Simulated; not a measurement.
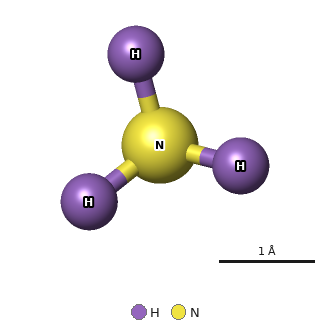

Fig. 1: The input geometry (ball-and-stick view, seen on its broad side).

# NH$_{3}$: geometry relaxation

System: NH$_{3}$.
Method: RKS PBE0-D4/def2-TZVP.

Figures and captions count atoms from 1; the log counts them from 0 in places.

What the program printed
```
Functional definition: PBE0
  name "PBE0"
  cite "Adamo & Barone, J. Chem. Phys. 110, 6158 (1999) doi:10.1063/1.478522"
  cite "Perdew, Burke & Ernzerhof, Phys. Rev. Lett. 77, 3865 (1996) doi:10.1103/PhysRevLett.77.3865"
  parent pbe
  parameter a = 0.25
  parameter kappa = 0.804
  parameter beta = 0.06672455060314922
  exchange = (1 - a)*pbe_x(kappa = kappa, mu = beta*pi^2/3) + a*exact_x
  correlation = pbe_c(beta = beta)
287 factors; their error is unknown
mean field evaluation 1: about -1532.4559 eV, gradient 5.4e1 eV
mean field evaluation 2: about -1527.9892 eV, gradient 6.8e1 eV
mean field evaluation 4: about -1537.7986 eV, gradient 1.3e-1 eV
mean field evaluation 8: about -1537.7968 eV, gradient 2.2e-1 eV
mean field -1537.79689541 eV, -56.5129935501 hartree, gradient 4.8e-6 eV, S^2 0.000000; 0 other end points of the search recorded, 0 dependent functions left out
the calculation of the forces begins
reference -1537.79691178 eV, -56.5129941516 hartree; 5, 5 occupied and 44, 44 virtual orbitals, 287 factors
relax step   1: F+E_penalty+E_count = -1537.80600528 eV  Δ(F+E_penalty+E_count) = +0.000e0 eV  max|allowed force component| = 2.315e-1 eV/Å  Δτ_max = 0.0000 Å  (22 SCF iters, accepted)
these checks for a lower state are left out or cut short: starts, cluster_reference, orbital_swaps, neighbouring_geometries, increment
287 factors; their error is unknown
mean field evaluation 16: about -1537.8001 eV, gradient 5.3e-1 eV
mean field -1537.79891094 eV, -56.5130676195 hartree, gradient 8.6e-6 eV, S^2 0.000000; 0 other end points of the search recorded, 0 dependent functions left out
the calculation of the forces begins
reference -1537.79892726 eV, -56.5130682192 hartree; 5, 5 occupied and 44, 44 virtual orbitals, 287 factors
relax step   2: F+E_penalty+E_count = -1537.80801612 eV  Δ(F+E_penalty+E_count) = -2.011e-3 eV  max|allowed force component| = 7.527e-2 eV/Å  Δτ_max = 0.0077 Å  (25 SCF iters, accepted)
these checks for a lower state are left out or cut short: starts, cluster_reference, orbital_swaps, neighbouring_geometries, increment
287 factors; their error is unknown
mean field -1537.79908357 eV, -56.5130739636 hartree, gradient 8.6e-6 eV, S^2 0.000000; 0 other end points of the search recorded, 0 dependent functions left out
the calculation of the forces begins
reference -1537.79909984 eV, -56.5130745614 hartree; 5, 5 occupied and 44, 44 virtual orbitals, 287 factors
relax step   3: F+E_penalty+E_count = -1537.80821212 eV  Δ(F+E_penalty+E_count) = -1.960e-4 eV  max|allowed force component| = 7.770e-2 eV/Å  Δτ_max = 0.0084 Å  (26 SCF iters, accepted)
these checks for a lower state are left out or cut short: starts, cluster_reference, orbital_swaps, neighbouring_geometries, increment
287 factors; their error is unknown
mean field evaluation 32: about -1537.7993 eV, gradient 2.2e-1 eV
mean field -1537.79931129 eV, -56.5130823322 hartree, gradient 8.6e-6 eV, S^2 0.000000; 0 other end points of the search recorded, 0 dependent functions left out
the calculation of the forces begins
reference -1537.79932757 eV, -56.5130829304 hartree; 5, 5 occupied and 44, 44 virtual orbitals, 287 factors
relax step   4: F+E_penalty+E_count = -1537.80842691 eV  Δ(F+E_penalty+E_count) = -2.148e-4 eV  max|allowed force component| = 2.420e-3 eV/Å  Δτ_max = 0.0024 Å  (26 SCF iters, accepted)
```

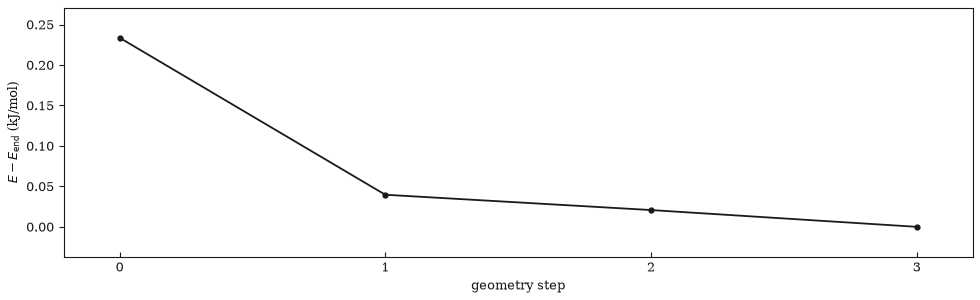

Fig. 2: Progress of the relaxation, step by step (the first geometry is step 0 here and step 1 in the log). The energy falls by 0.23 kJ/mol in 3 geometry steps. Largest force component: 0.23 eV/Å at the start, 0.0024 eV/Å at the end. The atom that moves furthest after the best rigid fit is H1 (0.012 Å). By element the largest moves are H 0.012 Å, N 0.011 Å. Among the contacts that change: H1–N2 1.017 → 1.013 Å. (Atoms are counted from 1 in the order of the input.)

```
287 factors; their error is unknown
mean field -1537.79931129 eV, -56.5130823322 hartree, gradient 8.6e-6 eV, S^2 0.000000; 1 other end points of the search recorded, 0 dependent functions left out
the calculation of the forces begins
reference -1537.79932757 eV, -56.5130829304 hartree; 5, 5 occupied and 44, 44 virtual orbitals, 287 factors
Total energy: -1537.80844319 eV, -56.5134179233 hartree
Atom 0 at     0.858853     1.315446     0.784520 Å, force    -0.000943     0.000430     0.002149 eV/Å
Atom 1 at     0.556861     1.483413    -0.167220 Å, force     0.002310    -0.001818    -0.002420 eV/Å
Atom 2 at     1.389669     1.654834    -0.717078 Å, force    -0.000160    -0.000216    -0.000965 eV/Å
Atom 3 at     0.022091     2.343178    -0.162167 Å, force    -0.001208     0.001604     0.001236 eV/Å
Dipole moment:     0.187658     0.270046     0.127327 e Å
```

Trajectory as extended XYZ (Å, eV, eV/Å), 4 frames, from step=1 to step=4
```
4
Properties=species:S:1:pos:R:3:forces:R:3 step=1 energy=-1537.80600
H     0.8609    1.3060    0.7916   -0.0836   0.1359  -0.2315
N     0.5608    1.4921   -0.1624    0.0545  -0.1170   0.0835
H     1.3897    1.6532   -0.7219   -0.0293   0.0070   0.0629
H     0.0161    2.3456   -0.1693    0.0585  -0.0259   0.0851
4
Properties=species:S:1:pos:R:3:forces:R:3 step=2 energy=-1537.80802
H     0.8593    1.3115    0.7865   -0.0139   0.0453  -0.0265
N     0.5593    1.4881   -0.1645   -0.0040  -0.0753  -0.0207
H     1.3895    1.6536   -0.7190    0.0080   0.0108   0.0115
H     0.0194    2.3437   -0.1650    0.0099   0.0191   0.0356
4
Properties=species:S:1:pos:R:3:forces:R:3 step=3 energy=-1537.80821
H     0.8590    1.3159    0.7857   -0.0210   0.0075  -0.0777
N     0.5560    1.4815   -0.1684    0.0278   0.0721   0.0532
H     1.3904    1.6554   -0.7175   -0.0442  -0.0122   0.0300
H     0.0221    2.3441   -0.1617    0.0374  -0.0674  -0.0055
4
Properties=species:S:1:pos:R:3:forces:R:3 step=4 energy=-1537.80843
H     0.8589    1.3154    0.7845   -0.0009   0.0004   0.0021
N     0.5569    1.4834   -0.1672    0.0023  -0.0018  -0.0024
H     1.3897    1.6548   -0.7171   -0.0002  -0.0002  -0.0010
H     0.0221    2.3432   -0.1622   -0.0012   0.0016   0.0012
```

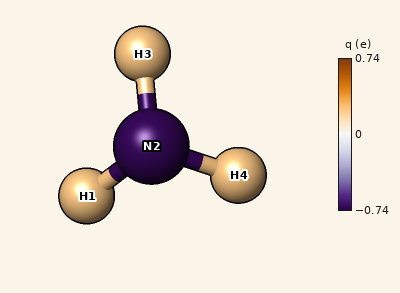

Fig. 3: Mulliken charges, as the colour of each atom (ball-and-stick view, seen at a tilt; atoms are numbered from 1 in the order of the input; Mulliken charges depend strongly on the basis). By element: H +0.23 and N −0.70 e.

This output came from the following input.

Input
```yaml
crystal:
  periodic: [false, false, false]
  atoms:
    - {symbol: H, position_ang: [0.860882, 1.305956, 0.791634]}
    - {symbol: N, position_ang: [0.560815, 1.492091, -0.162358]}
    - {symbol: H, position_ang: [1.389679, 1.653230, -0.721949]}
    - {symbol: H, position_ang: [0.016098, 2.345594, -0.169271]}
basis:
  gaussian: {orbitals: def2-TZVP}
hamiltonian: {xc: pbe0, dispersion: d4}
relax: {f_tol: 0.005, max_steps: 200}
```

Command:
```bash
dft run in.yaml --threads 8 --pin off --events-out ev --progress --plain --max-ram 19148MiB
```

Summary

| quantity | value |
| --- | --- |
| outcome | converged |
| total energy | −1537.8084 eV |
| mean-field energy | −1537.7993 eV |
| dispersion energy | −0.0091 eV |
| SCF solution under orbital rotations | stable |
| largest force (length of the vector) at the end | 0.004 eV/Å |
| dipole moment | 1.69 D |
| hardware | 8 threads of Arm Neoverse V1, 23 GiB of memory available, shared host |
| wall time | 0.6 s (CPU time 2.8 s) |
| peak memory | 0.58 GiB |
